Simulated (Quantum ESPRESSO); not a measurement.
# The states of the two spins in GdIn3

Where do the states of the two spins of GdIn3 lie?

Program: Quantum ESPRESSO 7.5. Level of theory: PBE with U = 4.8 eV on Gd f (atomic projectors); plane waves with SSSP 1.3 efficiency PBE potentials, no spin-orbit coupling. Results are calculated unless marked as measured.

## Step 1: The structure

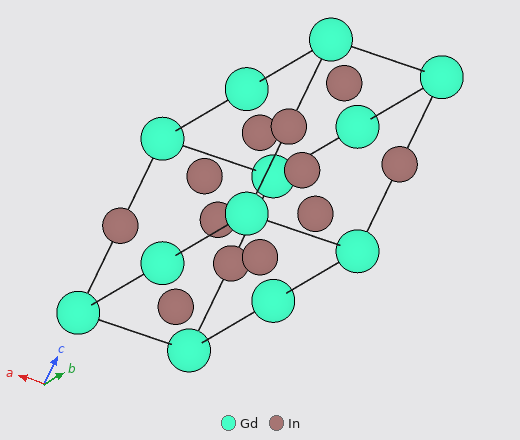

The starting structure, seen from a free direction (gadolinium teal, indium brown). Some periodic images of atoms are drawn too.

The cell comes from Materials Project 2023-11-01, a database of computed structures, and need not be the stable phase.

## Step 2: The magnetic state

This state came out lowest in a comparison of starts that is told elsewhere.

File pw.in:

```
&CONTROL
  calculation = 'scf'
  prefix = 'pwscf'
  outdir = './tmp'
  pseudo_dir = './pseudo'
  disk_io = 'low'
/
&SYSTEM
  ibrav = 0
  celldm(1) = 8
  nat = 8
  ntyp = 3
  ecutwfc = 50
  ecutrho = 400
  nbnd = 75
  occupations = 'smearing'
  smearing = 'fd'
  degauss = 0.00734986
  nspin = 2
  starting_magnetization(1) = 0.3889
  starting_magnetization(2) = -0.3889
  starting_magnetization(3) = 0
/
&ELECTRONS
  conv_thr = 1.6d-08
  electron_maxstep = 150
  mixing_beta = 0.3
/
ATOMIC_SPECIES
Gd1   157.2500 Gd.paw.z_18.atompaw.wentzcovitch.v1.2.upf
Gd2   157.2500 Gd.paw.z_18.atompaw.wentzcovitch.v1.2.upf
In    114.8180 In.pbe-dn-rrkjus_psl.0.2.2.UPF
CELL_PARAMETERS alat
   1.0958853136559    0.0000000000000    0.0000000000000
   0.0000000000000    2.1917706273118    0.0000000000000
   0.0000000000000    1.0958853136559    1.0958853136559
ATOMIC_POSITIONS crystal
Gd1     0.0000000000    0.0000000000    0.0000000000
Gd2     0.0000000000    0.5000000000    0.0000000000
In      0.5000000000    0.7500000000    0.5000000000
In      0.5000000000    0.2500000000    0.5000000000
In      0.0000000000    0.0000000000    0.5000000000
In      0.0000000000    0.5000000000    0.5000000000
In      0.5000000000    0.2500000000    0.0000000000
In      0.5000000000    0.7500000000    0.0000000000
K_POINTS automatic
6 3 6 0 0 0
HUBBARD {atomic}
U Gd1-4f 4.8000
U Gd2-4f 4.8000
```

Started as:

```
$ OMP_NUM_THREADS=1 mpirun -n 4 pw.x -nk 4 -in pw.in > pw.out
```

What it wrote:

```text
Program PWSCF v.7.5 starts

     file Gd.paw.z_18.atompaw.wentzcovitch.v1.2.upf: wavefunction(s)  6S 0P 5D 0D 4F 0F renormalized
     file Gd.paw.z_18.atompaw.wentzcovitch.v1.2.upf: wavefunction(s)  6S 0P 5D 0D 4F 0F renormalized
     file In.pbe-dn-rrkjus_psl.0.2.2.UPF: wavefunction(s)  5S renormalized
     Message from routine setup:
     using ibrav=0 with symmetry is DISCOURAGED, use correct ibrav instead

     K-points division:     npool     =       4
     Subspace diagonalization in iterative solution of the eigenvalue problem:

     bravais-lattice index     =            0
     lattice parameter (alat)  =       8.0000  a.u.
     unit-cell volume          =    1347.7064 (a.u.)^3
     number of atoms/cell      =            8
     number of atomic types    =            3
     number of electrons       =       114.00
     number of Kohn-Sham states=           75
     kinetic-energy cutoff     =      50.0000  Ry
     charge density cutoff     =     400.0000  Ry
     scf convergence threshold =      1.6E-08
     mixing beta               =       0.3000
     number of iterations used =            8  plain     mixing
     Exchange-correlation= PBE
                           (   1   4   3   4   0   0   0)
     Hubbard projectors: atomic
     Hubbard parameters of DFT+U (Dudarev formulation) in eV:
     U(Gd1-4f) =  4.8000
     U(Gd2-4f) =  4.8000

     Internal variables: lda_plus_u =T, lda_plus_u_kind = 0

     Internal variables: orbital_resolved =F, hub_pot_fix =F, apply_U = F

     celldm(1)=   8.000000  celldm(2)=   0.000000  celldm(3)=   0.000000
     celldm(4)=   0.000000  celldm(5)=   0.000000  celldm(6)=   0.000000

     crystal axes: (cart. coord. in units of alat)
               a(1) = (   1.095885   0.000000   0.000000 )
               a(2) = (   0.000000   2.191771   0.000000 )
               a(3) = (   0.000000   1.095885   1.095885 )

     reciprocal axes: (cart. coord. in units 2 pi/alat)
               b(1) = (  0.912504  0.000000  0.000000 )
               b(2) = (  0.000000  0.456252 -0.456252 )
               b(3) = (  0.000000  0.000000  0.912504 )

     PseudoPot. # 1 for Gd read from file:
     Gd.paw.z_18.atompaw.wentzcovitch.v1.2.upf
     Pseudo is Projector augmented-wave + core cor, Zval = 18.0

     PseudoPot. # 2 for Gd read from file:
     Gd.paw.z_18.atompaw.wentzcovitch.v1.2.upf
     Pseudo is Projector augmented-wave + core cor, Zval = 18.0

     PseudoPot. # 3 for In read from file:
     In.pbe-dn-rrkjus_psl.0.2.2.UPF
     Pseudo is Ultrasoft + core correction, Zval = 13.0

     atomic species   valence    mass     pseudopotential
     Gd1              18.00   157.25000     Gd( 1.00)
     Gd2              18.00   157.25000     Gd( 1.00)
     In               13.00   114.81800     In( 1.00)

     Starting magnetic structure
     atomic species   magnetization
     Gd1             0.389
     Gd2            -0.389
     In              0.000

     16 Sym. Ops., with inversion, found

   Cartesian axes

     site n.     atom                  positions (alat units)
         1        Gd1    tau(   1) = (   0.0000000   0.0000000   0.0000000  )
         2        Gd2    tau(   2) = (   0.0000000   1.0958853   0.0000000  )
         3        In     tau(   3) = (   0.5479427   2.1917706   0.5479427  )
         4        In     tau(   4) = (   0.5479427   1.0958853   0.5479427  )
         5        In     tau(   5) = (   0.0000000   0.5479427   0.5479427  )
         6        In     tau(   6) = (   0.0000000   1.6438280   0.5479427  )
         7        In     tau(   7) = (   0.5479427   0.5479427   0.0000000  )
         8        In     tau(   8) = (   0.5479427   1.6438280   0.0000000  )

     number of k points=    24  Fermi-Dirac smearing, width (Ry)=  0.0073
                       cart. coord. in units 2pi/alat
        k(    1) = (   0.0000000   0.0000000   0.0000000), wk =   0.0092593
        k(    2) = (   0.0000000   0.0000000   0.1520840), wk =   0.0370370
        k(    3) = (   0.0000000   0.0000000   0.3041681), wk =   0.0370370
        k(    4) = (   0.0000000   0.0000000  -0.4562521), wk =   0.0092593
        k(    5) = (   0.0000000   0.1520840  -0.1520840), wk =   0.0370370
        [... 19 further k-points ...]

     Dense  grid:   182175 G-vectors     FFT dimensions: (  60, 120,  80)

     Smooth grid:    64423 G-vectors     FFT dimensions: (  40,  80,  60)

     Generating pointlists ...
     new r_m :   0.3196 (alat units)  2.5572 (a.u.) for type    1
     new r_m :   0.3196 (alat units)  2.5572 (a.u.) for type    2
     new r_m :   0.3196 (alat units)  2.5572 (a.u.) for type    3

     Initial potential from superposition of free atoms

     starting charge     113.9674, renormalised to     114.0000

     STARTING HUBBARD OCCUPATIONS:

     =================== HUBBARD OCCUPATIONS ===================
     ------------------------ ATOM    1 ------------------------
     Tr[ns(  1)] (up, down, total) =   7.00000  0.00000  7.00000
     Atomic magnetic moment for atom   1 =   7.00000
     [... lines left out ...]
     ------------------------ ATOM    2 ------------------------
     Tr[ns(  2)] (up, down, total) =   0.00000  7.00000  7.00000
     Atomic magnetic moment for atom   2 =  -7.00000
     [... lines left out ...]
     Number of occupied Hubbard levels =   14.0000

     Atomic wfc used for Hubbard projectors are NOT orthogonalized

     Starting wfcs are  118 randomized atomic wfcs
     Checking if some PAW data can be deallocated...

     Self-consistent Calculation

     iteration #  1     ecut=    50.00 Ry     beta= 0.30
     Davidson diagonalization with overlap
     ethr =  1.00E-02,  avg # of iterations =  2.0

     =================== HUBBARD OCCUPATIONS ===================
     ------------------------ ATOM    1 ------------------------
     Tr[ns(  1)] (up, down, total) =   7.00949  0.08134  7.09083
     Atomic magnetic moment for atom   1 =   6.92814
     [... lines left out ...]
     ------------------------ ATOM    2 ------------------------
     Tr[ns(  2)] (up, down, total) =   0.05486  7.00916  7.06402
     Atomic magnetic moment for atom   2 =  -6.95430
     [... lines left out ...]
     Number of occupied Hubbard levels =   14.1549

     Threshold (ethr) on eigenvalues was too large:
     Diagonalizing with lowered threshold

     Davidson diagonalization with overlap
     ethr =  5.33E-04,  avg # of iterations =  4.0

     total energy              =   -2237.02652369 Ry
     estimated scf accuracy    <       0.62452050 Ry

     total magnetization       =    -0.01 Bohr mag/cell
     absolute magnetization    =    15.87 Bohr mag/cell

     iteration #  2     ecut=    50.00 Ry     beta= 0.30
     Davidson diagonalization with overlap
     ethr =  5.48E-04,  avg # of iterations =  2.2

     total energy              =   -2237.22559027 Ry
     estimated scf accuracy    <       0.26884273 Ry

     total magnetization       =    -0.01 Bohr mag/cell
     absolute magnetization    =    15.57 Bohr mag/cell

     [... further iterations left out ...]

     iteration # 11     ecut=    50.00 Ry     beta= 0.30
     Davidson diagonalization with overlap
     ethr =  4.26E-10,  avg # of iterations =  4.4

     total energy              =   -2237.30023538 Ry
     estimated scf accuracy    <       0.00000014 Ry

     total magnetization       =    -0.00 Bohr mag/cell
     absolute magnetization    =    14.91 Bohr mag/cell

     iteration # 12     ecut=    50.00 Ry     beta= 0.30
     Davidson diagonalization with overlap
     ethr =  1.25E-10,  avg # of iterations =  5.4

     Magnetic moment per site  (integrated on atomic sphere of radius R)
     atom   1 (R=0.320)  charge= 16.0567  magn=  7.1870
     atom   2 (R=0.320)  charge= 16.0567  magn= -7.1870
     atom   3 (R=0.320)  charge= 11.8639  magn=  0.0000
     atom   4 (R=0.320)  charge= 11.8639  magn=  0.0000
     atom   5 (R=0.320)  charge= 11.8625  magn= -0.0000
     atom   6 (R=0.320)  charge= 11.8625  magn= -0.0000
     atom   7 (R=0.320)  charge= 11.8639  magn=  0.0000
     atom   8 (R=0.320)  charge= 11.8639  magn=  0.0000

     End of self-consistent calculation

     =================== HUBBARD OCCUPATIONS ===================
     ------------------------ ATOM    1 ------------------------
     Tr[ns(  1)] (up, down, total) =   7.01046  0.02459  7.03506
     Atomic magnetic moment for atom   1 =   6.98587
     [... lines left out ...]
     ------------------------ ATOM    2 ------------------------
     Tr[ns(  2)] (up, down, total) =   0.02459  7.01046  7.03505
     Atomic magnetic moment for atom   2 =  -6.98588
     [... lines left out ...]
     Number of occupied Hubbard levels =   14.0701

     [... lines left out ...]
     the Fermi energy is    12.2384 ev

!    total energy              =   -2237.30023559 Ry
     estimated scf accuracy    <       0.00000001 Ry
     smearing contrib. (-TS)   =      -0.00774170 Ry
     internal energy E=F+TS    =   -2237.29249389 Ry

     The total energy is F=E-TS. E is the sum of the following terms:
     one-electron contribution =    -427.28931837 Ry
     hartree contribution      =     313.66907543 Ry
     xc contribution           =    -333.35497336 Ry
     ewald contribution        =    -859.19831706 Ry
     Hubbard energy            =       0.00494491 Ry
     one-center paw contrib.   =    -931.12390544 Ry

     total magnetization       =     0.00 Bohr mag/cell
     absolute magnetization    =    14.91 Bohr mag/cell

     convergence has been achieved in  12 iterations

=------------------------------------------------------------------------------=
   JOB DONE.
=------------------------------------------------------------------------------=
```

Elapsed: 4.6 min, on 4 MPI ranks of Intel Xeon Platinum 8375C at 2.90GHz (Ice Lake), shared host; peak memory 2.9 GiB; 18 min of CPU time.

Spin moment in the atom's sphere by atom:

```tsv
atom	spin moment in the atom's sphere (μB)
Gd1	7.19
Gd2	-7.19
In3	0.00
In4	0.00
In5	0.00
In6	0.00
In7	0.00
In8	0.00
```

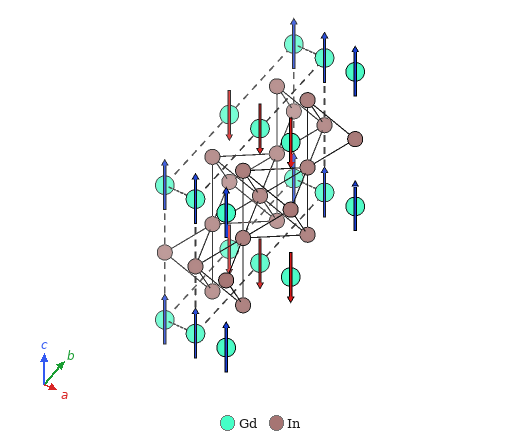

Spin moment in the atom's sphere as arrows, the longest 7.19 μB. Up and down stand for the sign. Arrows give size and sign along the axis of quantisation, drawn up and down the page. The two directions have two colours. 2×1×1 cells are drawn. Some periodic images of atoms are drawn too.

Numbers from this step:

* smearing term TS: 0.1053 eV
* magnetization: 0 μB
* absolute magnetization: 14.91 μB
* final state: antiferromagnetic

(Part 1 of 2 ends here.)

[Logs and program files are shortened in this print: banners, set-up blocks, solver, clock and traceback lines can be left out without a mark of their own.]

[Logs are printed without paths, hosts, clocks, repeated set-up lines and the standing remarks that a program may print on its own settings, such as how far it seeks lower states.]

[Hosts, paths, dates, database ids (printed as entryN), source tags and the programs' standing remarks are cut or masked in the printed files.]

[Where a cell is said to come from a database of computed structures, the database is the Materials Project.]
